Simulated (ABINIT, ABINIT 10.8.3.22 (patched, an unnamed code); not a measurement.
**A GW chain in ABINIT: BaO (Fm-3m)**

How does a plane-wave GW calculation on BaO (Fm-3m) run from the first input to the gap?

Method: LDA and many-body steps on it, plane waves, in ABINIT 10.8.3.22 (patched build).

The database entry behind the starting cell differs from later determinations by our own check (about 0.7 % short), so it need not match the best structure at ambient conditions.

### 1. The starting structure

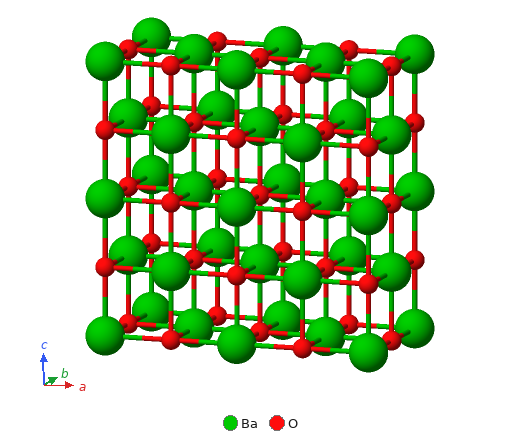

Start, viewed slightly off an axis; barium green, oxygen red. 2×1×2 cells are drawn. This picture shows the conventional cell, with its axes. Some periodic images of atoms are drawn too.

The cell and positions come from the Crystallography Open Database and are kept as given unless a step says otherwise. Spin-orbit coupling is left out unless a step names it.

### 2. Ground state

This step: ABINIT 10.8.3.22 (patched build); DFT, LDA, plane waves, norm-conserving pseudopotentials.

The ground-state density comes first.

The input, run.abi:

```
acell 3*1.0 Angstrom
rprim 
  -0.000000000000 2.750000000000 2.750000000000
  2.750000000000 -0.000000000000 2.750000000000
  2.750000000000 2.750000000000 -0.000000000000
ntypat 2
znucl 56 8
natom 2
typat 1 2
xred 
  0.000000000000 0.000000000000 0.000000000000
  0.500000000000 0.500000000000 0.500000000000
pp_dirpath "pseudos"
pseudos "Ba.upf, O.upf"
ecut 36
ngkpt 6 6 6
nshiftk 1
shiftk 0 0 0
kptopt 1
chksymbreak 0
nband 13
occopt 1
tolvrs 1e-10
nstep 60
prtwf 0
optforces 0
optstress 0
indata_prefix "in"
outdata_prefix "out"
tmpdata_prefix "tmp"
```

Started as:

```sh
$ abinit run.abi > log
```

Numbers of over 12 decimals in the logs are rounded to 6 here.

Log:

```text
.Version 10.8.3.22 of ABINIT. v10.8.2 released Aug 2026.

 Symmetries : space group Fm -3 m (#225); Bravais cF (face-center cubic)
================================================================================
 Values of the parameters that define the memory need of the present run
     intxc =       0    ionmov =       0      iscf =       7    lmnmax =       6
     lnmax =       6     mgfft =      40  mpssoang =       3    mqgrid =    3001
     natom =       2  nloc_mem =       1    nspden =       1   nspinor =       1
    nsppol =       1      nsym =      48    n1xccc =    2501    ntypat =       2
    occopt =       1   xclevel =       1
-    mband =          13        mffmem =           1         mkmem =          16
       mpw =        2909          nfft =       64000          nkpt =          16
================================================================================
  Rough estimation (10% accuracy) of disk space for files :
================================================================================

--------------------------------------------------------------------------------
------------- Echo of variables that govern the present computation ------------
--------------------------------------------------------------------------------
 -outvars: echo values of preprocessed input variables --------
            acell      1.8897261259E+00  1.8897261259E+00  1.8897261259E+00 Bohr

      chksymbreak           0
             ecut      3.60000000E+01 Hartree
-          fftalg         112

              ixc       -1012
              kpt      0.00000000E+00  0.00000000E+00  0.00000000E+00
                       1.66666667E-01  0.00000000E+00  0.00000000E+00
                       3.33333333E-01  0.00000000E+00  0.00000000E+00
                       5.00000000E-01  0.00000000E+00  0.00000000E+00
                       1.66666667E-01  1.66666667E-01  0.00000000E+00
                       3.33333333E-01  1.66666667E-01  0.00000000E+00
                       5.00000000E-01  1.66666667E-01  0.00000000E+00
                      -3.33333333E-01  1.66666667E-01  0.00000000E+00
                      -1.66666667E-01  1.66666667E-01  0.00000000E+00
   [... 5 further rows ...]
                      -3.33333333E-01  3.33333333E-01  1.66666667E-01
                      -3.33333333E-01  5.00000000E-01  1.66666667E-01
         kptrlatt        6    0    0      0    6    0      0    0    6
          kptrlen      4.40958592E+01
P           mkmem          16
            natom           2
            nband          13
            ngfft          40      40      40
             nkpt          16
            nstep          60
             nsym          48
           ntypat           2
              occ      2.000000  2.000000  2.000000  2.000000  2.000000  2.000000
                       2.000000  2.000000  0.000000  0.000000  0.000000  0.000000
                       0.000000
        optforces           0
        optstress           0
            prtwf           0
            rprim     -0.0000000000E+00  2.7500000000E+00  2.7500000000E+00
[...]
spgroup         225

           tolvrs      1.00000000E-10

             xred      0.0000000000E+00  0.0000000000E+00  0.0000000000E+00
[...]
znucl       56.00000    8.00000

================================================================================

 chkinp: Checking input parameters for consistency.

================================================================================
== DATASET  1 ==================================================================
-   mpi_nproc: 1, omp_nthreads: -1 (-1 if OMP is not activated)

--- !DatasetInfo
iteration_state: {dtset: 1, }
dimensions: {natom: 2, nkpt: 16, mband: 13, nsppol: 1, nspinor: 1, nspden: 1, mpw: 2909, }
cutoff_energies: {ecut:  36.0, pawecutdg:  -1.0, }
electrons: {nelect:   1.60000000E+01, charge:   0.00000000E+00, occopt:   1.00000000E+00, tsmear:   1.00000000E-02, }

 Real(R)+Recip(G) space primitive vectors, cartesian coordinates (Bohr,Bohr^-1):
 R(1)=  0.0000000  5.1967468  5.1967468  G(1)= -0.0962140  0.0962140  0.0962140
 R(2)=  5.1967468  0.0000000  5.1967468  G(2)=  0.0962140 -0.0962140  0.0962140
 R(3)=  5.1967468  5.1967468  0.0000000  G(3)=  0.0962140  0.0962140 -0.0962140
 Unit cell volume ucvol=  2.8068854E+02 bohr^3
 Angles (23,13,12)=  6.00000000E+01  6.00000000E+01  6.00000000E+01 degrees

 getcut: wavevector=  0.0000  0.0000  0.0000  ngfft=  40  40  40
         ecut(hartree)=     36.000   => boxcut(ratio)=   2.01510

--- Pseudopotential description ------------------------------------------------
- Ba Generated using ONCVPSP code by D. R. Hamann
- 56.00000  10.00000  180309                  znucl, zion, pspdat
12 -1012 2 -1 1912                            pspcod,pspxc,lmax,lloc,mmax
     nproj     2     2     2
  pspatm : epsatm=   25.95172157
         --- l  ekb(1:nproj) -->
[...]
pspatm: atomic psp has been read  and splines computed

- O Generated using ONCVPSP code by D. R. Hamann
-  8.00000   6.00000  201201                  znucl, zion, pspdat
12 -1012 2 -1 926                             pspcod,pspxc,lmax,lloc,mmax
     nproj     2     2     1
  pspatm : epsatm=    6.27558587
         --- l  ekb(1:nproj) -->
[...]
1   -4.798959   -1.172522
             2   -1.033686
 pspatm: atomic psp has been read  and splines computed

   5.15636919E+02                                ecore*ucvol(ha*bohr**3)
--------------------------------------------------------------------------------

_setup2: Arith. and geom. avg. npw (full set) are    2900.005    2899.988

================================================================================

--- !BeginCycle
iteration_state: {dtset: 1, }
solver: {iscf: 7, nstep: 60, nline: 4, wfoptalg: 0, }
tolerances: {tolvrs: 1.00E-10, }

     iter   Etot(hartree)      deltaE(h)  residm     vres2
 ETOT  1  -44.552317118835    -4.455E+01 6.892E-02 1.083E+03
 ETOT  2  -43.871688508276     6.806E-01 6.182E-03 3.543E+03
 ETOT  3  -44.750051378876    -8.784E-01 1.753E-02 1.521E+02
 ETOT  4  -44.785994814299    -3.594E-02 3.965E-03 3.769E+00
 ETOT  5  -44.787074140366    -1.079E-03 2.748E-03 6.982E-02
 ETOT  6  -44.787072792816     1.348E-06 2.815E-03 7.621E-02
 ETOT  7  -44.787084689086    -1.190E-05 3.617E-04 5.049E-04
 ETOT  8  -44.787084863859    -1.748E-07 2.068E-04 1.613E-05
 ETOT  9  -44.787084870836    -6.977E-09 6.226E-05 8.412E-07
 ETOT 10  -44.787084870997    -1.615E-10 7.589E-05 1.443E-09
 ETOT 11  -44.787084870997     2.842E-14 2.489E-05 3.318E-11

 At SCF step   11       vres2   =  3.32E-11 < tolvrs=  1.00E-10 =>converged.

--- !ResultsGS
iteration_state: {dtset: 1, }
comment   : Summary of ground state results
lattice_vectors:
- [ -0.0000000,   5.1967468,   5.1967468, ]
- [  5.1967468,  -0.0000000,   5.1967468, ]
- [  5.1967468,   5.1967468,  -0.0000000, ]
lattice_lengths: [   7.34931,    7.34931,    7.34931, ]
lattice_angles: [ 60.000,  60.000,  60.000, ] # degrees, (23, 13, 12)
lattice_volume:   2.8068854E+02
convergence: {deltae:  2.842E-14, res2:  3.318E-11, residm:  2.489E-05, diffor:  0.000E+00, }
etotal    :  -4.47870849E+01
entropy   :   0.00000000E+00
fermie    :   2.00147958E-01
cartesian_stress_tensor: null
pressure_GPa: null
xred      :
- [  0.0000E+00,   0.0000E+00,   0.0000E+00, Ba]
- [  5.0000E-01,   5.0000E-01,   5.0000E-01,  O]
cartesian_forces: null
force_length_stats: {min: null, max: null, mean: null, }

 Integrated electronic density in atomic spheres:
 ------------------------------------------------
 Atom  Sphere_radius  Integrated_density
    1        2.00000          5.29230545
    2        2.00000          6.04689360
================================================================================

 ----iterations are completed or convergence reached----

 Mean square residual over all n,k,spin=   13.592E-08; max=  24.892E-06
 reduced coordinates (array xred) for    2 atoms
       0.000000000000      0.000000000000      0.000000000000
       0.500000000000      0.500000000000      0.500000000000
 rms dE/dt=  0.0000E+00; max dE/dt=  0.0000E+00; dE/dt below (all hartree)
    1       0.000000000000      0.000000000000      0.000000000000
    2       0.000000000000      0.000000000000      0.000000000000

 cartesian coordinates (angstrom) at end:
    1      0.000000     0.000000     0.000000
    2      2.750000     2.750000     2.750000
 length scales=  1.889726125908  1.889726125908  1.889726125908 bohr
              =  1.000000000000  1.000000000000  1.000000000000 angstroms
 prteigrs : about to open file out_EIG
 Fermi (or HOMO) energy (hartree) =   0.20015   Average Vxc (hartree)=  -0.38291
 Eigenvalues (hartree) for nkpt=  16  k points:
 kpt#   1, nband= 13, wtk=  0.00463, kpt=  0.0000  0.0000  0.0000 (reduced coord)
  -0.74914   -0.34096   -0.17546   -0.17546   -0.17546    0.18349    0.18349    0.18349
   0.32599    0.37068    0.37068    0.37068    0.45780
 prteigrs : prtvol=0 or 1, do not print more k-points.

--- !EnergyTerms
iteration_state     : {dtset: 1, }
comment             : Components of total free energy in Hartree
kinetic             :  1.75390228265092E+01
hartree             :  7.07563962521151E+00
xc                  : -1.08359486468417E+01
Ewald energy        : -3.62875665574323E+01
psp_core            :  1.83704301511493E+00
local_psp           : -2.50300405908416E+01
non_local_psp       :  9.14765457282555E-01
total_energy        : -4.47870848709973E+01
total_energy_eV     : -1.21871866525624E+03
band_energy         : -2.36862249590954E+00

== END DATASET(S) ==============================================================
================================================================================

 -outvars: echo values of variables after computation  --------
           etotal     -4.4787084871E+01
            nband          13
             nkpt          16
          spgroup         225
 [... the other variables as echoed above ...]

 Calculation completed.
```

Elapsed: 19 s, on 1 MPI rank of Arm Neoverse V1, shared host; peak memory 0.07 GiB.

Numbers from this step:

```yaml
total_energy: -1218.7187 eV
gap: 1.801 eV
k_of_the_valence_top: 0.5, 0.5, 0
k_of_the_conduction_bottom: 0.5, 0.5, 0
least_direct_gap: 1.801 eV
```

The gap is direct, at (0.500, 0.500, 0.000).

### 3. Bands along the symmetry lines

The cheap functional maps the bands first; the places of the edges decide which points the dearer methods must see.

The input, run.abi:

```
acell 3*1.0 Angstrom
rprim 
  -0.000000000000 2.750000000000 2.750000000000
  2.750000000000 -0.000000000000 2.750000000000
  2.750000000000 2.750000000000 -0.000000000000
ntypat 2
znucl 56 8
natom 2
typat 1 2
xred 
  0.000000000000 0.000000000000 0.000000000000
  0.500000000000 0.500000000000 0.500000000000
pp_dirpath "pseudos"
pseudos "Ba.upf, O.upf"
ecut 36
iscf -2
irdden 1
kptopt 0
nkpt 50
kpt 
  0.00000000 0.00000000 0.00000000
  0.06250000 0.00000000 0.06250000
  0.12500000 0.00000000 0.12500000
  0.18750000 0.00000000 0.18750000
  0.25000000 0.00000000 0.25000000
  0.31250000 0.00000000 0.31250000
  0.37500000 0.00000000 0.37500000
  0.43750000 0.00000000 0.43750000
  0.50000000 0.00000000 0.50000000
  0.51562500 0.03125000 0.51562500
  0.53125000 0.06250000 0.53125000
  0.54687500 0.09375000 0.54687500
  0.56250000 0.12500000 0.56250000
  0.57812500 0.15625000 0.57812500
  0.59375000 0.18750000 0.59375000
  0.60937500 0.21875000 0.60937500
  0.62500000 0.25000000 0.62500000
  0.37500000 0.37500000 0.75000000
  0.32812500 0.32812500 0.65625000
  0.28125000 0.28125000 0.56250000
  0.23437500 0.23437500 0.46875000
  0.18750000 0.18750000 0.37500000
  0.14062500 0.14062500 0.28125000
  0.09375000 0.09375000 0.18750000
  0.04687500 0.04687500 0.09375000
  0.00000000 0.00000000 0.00000000
  0.06250000 0.06250000 0.06250000
  0.12500000 0.12500000 0.12500000
  0.18750000 0.18750000 0.18750000
  0.25000000 0.25000000 0.25000000
  0.31250000 0.31250000 0.31250000
  0.37500000 0.37500000 0.37500000
  0.43750000 0.43750000 0.43750000
  0.50000000 0.50000000 0.50000000
  0.50000000 0.46875000 0.53125000
  0.50000000 0.43750000 0.56250000
  0.50000000 0.40625000 0.59375000
  0.50000000 0.37500000 0.62500000
  0.50000000 0.34375000 0.65625000
  0.50000000 0.31250000 0.68750000
  0.50000000 0.28125000 0.71875000
  0.50000000 0.25000000 0.75000000
  0.50000000 0.21875000 0.71875000
  0.50000000 0.18750000 0.68750000
  0.50000000 0.15625000 0.65625000
  0.50000000 0.12500000 0.62500000
  0.50000000 0.09375000 0.59375000
  0.50000000 0.06250000 0.56250000
  0.50000000 0.03125000 0.53125000
  0.50000000 0.00000000 0.50000000
istwfk *1
nband 15
nbdbuf 2
tolwfr 1e-08
nstep 40
prtwf 0
prtvol 0
indata_prefix "in"
outdata_prefix "out"
tmpdata_prefix "tmp"
```

Started as:

```sh
$ abinit run.abi > log
```

Log:

```text
.Version 10.8.3.22 of ABINIT. v10.8.2 released Aug 2026.

 Symmetries : space group Fm -3 m (#225); Bravais cF (face-center cubic)
[... echo of the input left out ...]
== DATASET  1 ==================================================================
-   mpi_nproc: 1, omp_nthreads: -1 (-1 if OMP is not activated)

--- !DatasetInfo
iteration_state: {dtset: 1, }
dimensions: {natom: 2, nkpt: 50, mband: 15, nsppol: 1, nspinor: 1, nspden: 1, mpw: 2922, }
cutoff_energies: {ecut:  36.0, pawecutdg:  -1.0, }
electrons: {nelect:   1.60000000E+01, charge:   0.00000000E+00, occopt:   1.00000000E+00, tsmear:   1.00000000E-02, }

 Real(R)+Recip(G) space primitive vectors, cartesian coordinates (Bohr,Bohr^-1):
 R(1)=  0.0000000  5.1967468  5.1967468  G(1)= -0.0962140  0.0962140  0.0962140
 R(2)=  5.1967468  0.0000000  5.1967468  G(2)=  0.0962140 -0.0962140  0.0962140
 R(3)=  5.1967468  5.1967468  0.0000000  G(3)=  0.0962140  0.0962140 -0.0962140
 Unit cell volume ucvol=  2.8068854E+02 bohr^3
 Angles (23,13,12)=  6.00000000E+01  6.00000000E+01  6.00000000E+01 degrees

 getcut: wavevector=  0.0000  0.0000  0.0000  ngfft=  40  40  40
         ecut(hartree)=     36.000   => boxcut(ratio)=   2.01510

--- Pseudopotential description ------------------------------------------------
- Ba Generated using ONCVPSP code by D. R. Hamann
- 56.00000  10.00000  180309                  znucl, zion, pspdat
12 -1012 2 -1 1912                            pspcod,pspxc,lmax,lloc,mmax
     nproj     2     2     2
  pspatm : epsatm=   25.95172157
         --- l  ekb(1:nproj) -->
             0    6.668455    0.685657
             1    5.046948    0.410312
             2    2.551809    0.419281
 pspatm: atomic psp has been read  and splines computed

- O Generated using ONCVPSP code by D. R. Hamann
-  8.00000   6.00000  201201                  znucl, zion, pspdat
12 -1012 2 -1 926                             pspcod,pspxc,lmax,lloc,mmax
     nproj     2     2     1
  pspatm : epsatm=    6.27558587
         --- l  ekb(1:nproj) -->
[...]
2   -1.033686
 pspatm: atomic psp has been read  and splines computed

--------------------------------------------------------------------------------

================================================================================
 prteigrs : about to open file out_EIG
 Non-SCF case, kpt    1 (  0.00000  0.00000  0.00000), residuals and eigenvalues=
  2.93E-09  6.09E-09  1.24E-09  1.20E-09  3.14E-09  2.49E-09  5.38E-09  9.22E-09
  1.06E-09  1.65E-09  4.59E-09  8.47E-09  8.13E-09  9.41E-09  1.49E-09
 -7.4914E-01 -3.4096E-01 -1.7546E-01 -1.7546E-01 -1.7546E-01  1.8349E-01
  1.8349E-01  1.8349E-01  3.2599E-01  3.7068E-01  3.7068E-01  3.7068E-01
[...]
Non-SCF case, kpt    2 (  0.06250  0.00000  0.06250), residuals and eigenvalues=
  2.72E-09  1.42E-09  2.45E-09  4.23E-09  6.96E-09  3.07E-09  1.90E-09  1.76E-09
[...]
2.81E-09  4.53E-09  3.23E-09  5.36E-09  8.30E-09  1.28E-09  2.20E-09  5.94E-09
  3.90E-09  5.86E-09  5.83E-09  6.80E-09  2.43E-09  3.01E-09  9.98E-09
[...]
Non-SCF case, kpt   49 (  0.50000  0.03125  0.53125), residuals and eigenvalues=
[...]
Non-SCF case, kpt   50 (  0.50000  0.00000  0.50000), residuals and eigenvalues=
[...]
-7.3595E-01 -3.4828E-01 -2.3512E-01 -1.9901E-01 -1.9901E-01  1.9206E-01
  1.9206E-01  2.0015E-01  2.6634E-01  4.2303E-01  5.3345E-01  5.3729E-01
[...]
--- !ResultsGS
iteration_state: {dtset: 1, }
comment   : Summary of ground state results
lattice_vectors:
- [ -0.0000000,   5.1967468,   5.1967468, ]
- [  5.1967468,  -0.0000000,   5.1967468, ]
- [  5.1967468,   5.1967468,  -0.0000000, ]
lattice_lengths: [   7.34931,    7.34931,    7.34931, ]
lattice_angles: [ 60.000,  60.000,  60.000, ] # degrees, (23, 13, 12)
lattice_volume:   2.8068854E+02
convergence: {deltae:  0.000E+00, res2:  0.000E+00, residm:  9.918E-09, diffor:  0.000E+00, }
etotal    :  -4.47870849E+01
entropy   :   0.00000000E+00
fermie    :   2.00147958E-01
cartesian_stress_tensor: null
pressure_GPa: null
xred      :
- [  0.0000E+00,   0.0000E+00,   0.0000E+00, Ba]
- [  5.0000E-01,   5.0000E-01,   5.0000E-01,  O]
cartesian_forces: null
force_length_stats: {min: null, max: null, mean: null, }

 Integrated electronic density in atomic spheres:
 ------------------------------------------------
 Atom  Sphere_radius  Integrated_density
[...]
================================================================================

 ----iterations are completed or convergence reached----

 Mean square residual over all n,k,spin=   44.688E-10; max=  99.177E-10
 reduced coordinates (array xred) for    2 atoms
       0.000000000000      0.000000000000      0.000000000000
       0.500000000000      0.500000000000      0.500000000000

 cartesian coordinates (angstrom) at end:
    1      0.000000     0.000000     0.000000
    2      2.750000     2.750000     2.750000
 length scales=  1.889726125908  1.889726125908  1.889726125908 bohr
              =  1.000000000000  1.000000000000  1.000000000000 angstroms
 prteigrs : about to open file out_EIG
 Eigenvalues (hartree) for nkpt=  50  k points:
 kpt#   1, nband= 15, wtk=  1.00000, kpt=  0.0000  0.0000  0.0000 (reduced coord)
[...]
kpt#   2, nband= 15, wtk=  1.00000, kpt=  0.0625  0.0000  0.0625 (reduced coord)
[...]
kpt#   3, nband= 15, wtk=  1.00000, kpt=  0.1250  0.0000  0.1250 (reduced coord)
[...]
kpt#  49, nband= 15, wtk=  1.00000, kpt=  0.5000  0.0313  0.5313 (reduced coord)
  -0.73594   -0.34863   -0.23482   -0.19941   -0.19819    0.19013    0.19182    0.19995
   0.26830    0.42467    0.52495    0.53444    0.56743    0.57859    0.68642
 kpt#  50, nband= 15, wtk=  1.00000, kpt=  0.5000  0.0000  0.5000 (reduced coord)
  -0.73595   -0.34828   -0.23512   -0.19901   -0.19901    0.19206    0.19206    0.20015
   0.26634    0.42303    0.53345    0.53729    0.56740    0.56740    0.69560

== END DATASET(S) ==============================================================
================================================================================

 -outvars: echo values of variables after computation  --------
            nband          15
             nkpt          50
          spgroup         225
 [... the other variables as echoed above ...]

 Calculation completed.
```

Elapsed: 25 s, on 1 MPI rank; peak memory 0.09 GiB.

Numbers from this step:

| Property | Result |
| --- | --- |
| gap | 1.801 eV |
| k of the valence top | 0.5, 0, 0.5 |
| k of the conduction bottom | 0.5, 0, 0.5 |
| least direct gap | 1.801 eV |

The gap is 1.801 eV, as in the run before at this level.

Electronic bands along the path, in eV, zero at the top of the highest filled band; v1 is the highest filled band, c1 the lowest empty one:

| point | v4 | v3 | v2 | v1 | c1 | c2 | c3 | c4 |
| --- | --- | --- | --- | --- | --- | --- | --- | --- |
| Γ | -10.22 | -0.45 | -0.45 | -0.45 | 3.42 | 4.64 | 4.64 | 4.64 |
| X | -10.86 | -0.22 | -0.22 | 0.00 | 1.80 | 6.06 | 9.07 | 9.17 |
| U | -10.69 | -1.02 | -0.82 | -0.16 | 3.28 | 6.49 | 7.12 | 8.71 |
| jump to K | -10.69 | -1.02 | -0.82 | -0.16 | 3.28 | 6.49 | 7.12 | 8.71 |
| Γ | -10.22 | -0.45 | -0.45 | -0.45 | 3.42 | 4.64 | 4.64 | 4.64 |
| L | -10.35 | -2.15 | -1.60 | -1.60 | 4.87 | 7.23 | 7.23 | 7.96 |
| W | -10.27 | -1.45 | -0.23 | -0.23 | 4.49 | 4.49 | 6.98 | 9.92 |
| X | -10.86 | -0.22 | -0.22 | 0.00 | 1.80 | 6.06 | 9.07 | 9.17 |

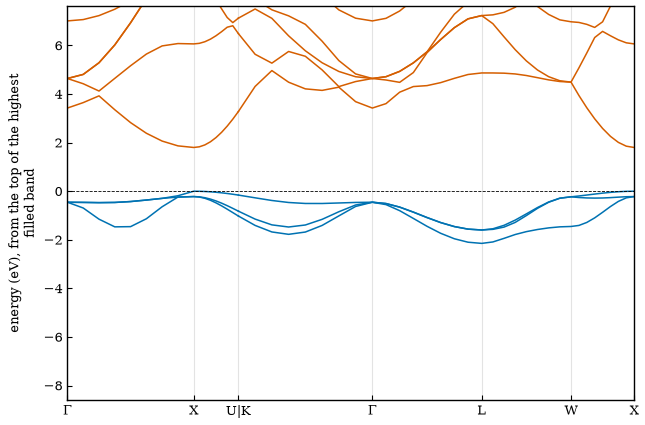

Electronic bands along the path; lines of filled and empty bands in two colours.

(Part 1 of 2 ends here.)

[Paths, hosts, dates, memory and timing lines, banners, echoed tables and standing remarks are left out of the program output.]

[Logs are printed without paths, hosts, clocks, repeated set-up lines and the standing remarks that a program may print on its own settings, such as how far it seeks lower states.]

[Runs of the session that timed out or met a known fault of the program may be left out.]

[Hosts, paths, dates, database ids (printed as entryN), source tags and the programs' standing remarks are cut or masked in the printed files.]

[G0W0 gaps are taken among the corrected bands and points alone; a level outside them can change the order at an edge.]

[Where the unnamed code stands beside ABINIT at settings called matched, ABINIT's density can come from a denser mesh and the files from another edition; pairs whose starting gaps differed by over 0.03 eV were left out, so agreement reads better than it is.]
